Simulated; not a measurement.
# Formation energy of V_Ca in CaLa₂S₄

A Ca vacancy (V_Ca) in CaLa₂S₄ (I4̄2d), in a supercell of 56 atoms. The total energies were computed with r²SCAN, at geometries from PBEsol. Formation energies are given with chemical potentials of the pure elements. For Ca this is the Ca-rich limit, where the defect costs the most; other conditions shift all charge states alike. The solid line is the lowest formation energy, dotted lines continue each charge state, and the slope is the charge.

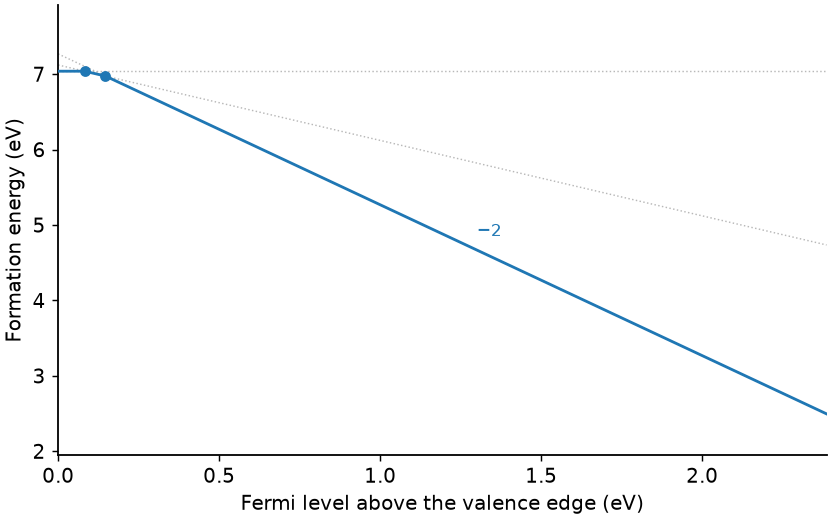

## Questions

1. Which charge state is the lowest with the Fermi level 1.0 eV above the valence edge, and what does the defect cost there?
2. Where is the level ε(0/−1)?
3. Does it act as a donor or an acceptor when the Fermi level is in the middle of the gap?

## Answers

1. −2, at 5.27 eV.
2. 0.08 eV above the valence edge, which is 2.30 eV below the conduction edge.
3. As an acceptor: it is negatively charged.

Levels within about 0.2 eV of a band edge can't be told from shallow ones in a cell of 56 atoms. Charge states from +1 to −2 were run. In charge state +1 carriers would sit in a band of the host, so it is left out. The corrections for finite cell size reach 0.87 eV. The gap is 2.39 eV in r²SCAN, as a rule still less than the measured one. The host's structure is taken as given; whether CaLa₂S₄ has it at room conditions isn't tested.

Measured cost of this study's runs, whether or not they are used above, all on 4 threads of Arm Neoverse V2, shared host:

| run | level | formula | atoms | charge | k-mesh | cutoff | runs | wall time |
| --- | --- | --- | --- | --- | --- | --- | --- | --- |
| SCF | r2SCAN | Ca7La16S32 | 55 | -2 | 1×1×1 | 500 eV | 1 | 40 s |
| SCF | r2SCAN, spin-polarised | Ca7La16S32 | 55 | -1 | 1×1×1 | 500 eV | 1 | 2.6 min |
| SCF | r2SCAN | Ca7La16S32 | 55 | 0 | 1×1×1 | 500 eV | 1 | 52 s |
| SCF | r2SCAN, spin-polarised | Ca7La16S32 | 55 | 0 | 1×1×1 | 500 eV | 1 | 2.5 min |
| SCF | r2SCAN, spin-polarised | Ca7La16S32 | 55 | +1 | 1×1×1 | 500 eV | 2 | 2.4 to 3.4 min each |
| SCF | r2SCAN | CaLa2S4 | 56 | 0 | 1×1×1 | 500 eV | 1 | 79 s |
| SCF and bands | r2SCAN | CaLa2S4 | 14 | 0 | 5×5×5 | 500 eV | 1 | 3.4 min |
| place-levels (post-processing) | r2SCAN | Ca7La16S32 | 55 | 0 | – | – | 1 | 0.3 s |

Each time is that of one step. Some steps read the files of earlier runs, which need not all be listed here.
